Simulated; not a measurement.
# Counting the atoms in a cell of SrTe

SrTe in the cubic space group Pm3̄m, a = 3.965 Å. The picture shows the structure after relaxing cell and atoms with LDA.

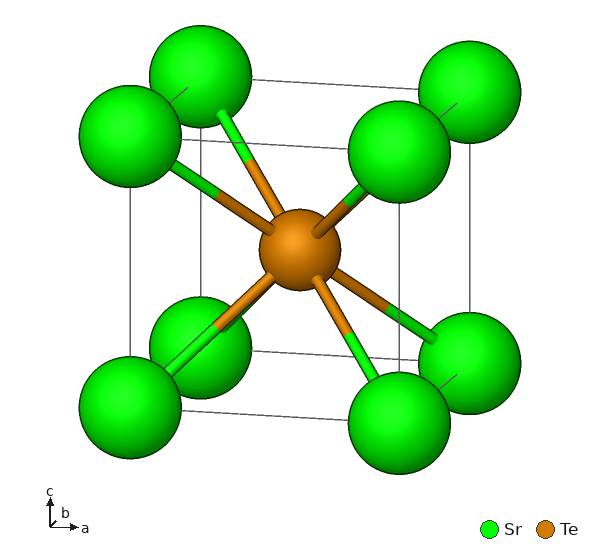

The picture shows more atoms than one cell owns: a corner is shared by eight cells, an edge by four and a face by two. That gives:

```
element        place  drawn  share of each  atoms
     Sr  at a corner      8            1/8      1
     Te       inside      1              1      1
```

So the cell holds 1 Sr and 1 Te, which is one formula unit of SrTe.

Its volume is 62.35 Å³ and the atoms in it weigh 215.22 u, so the density is 215.22 × 1.6605 / 62.35 = 5.73 g/cm³.

SrTe normally takes another structure (Fm3̄m).

Run time: 6.1 s on 4 threads of Arm Neoverse V1, shared host (cell relaxation, LDA, SrTe, 2 atoms, k-mesh 10×10×10, cutoff 420 eV).
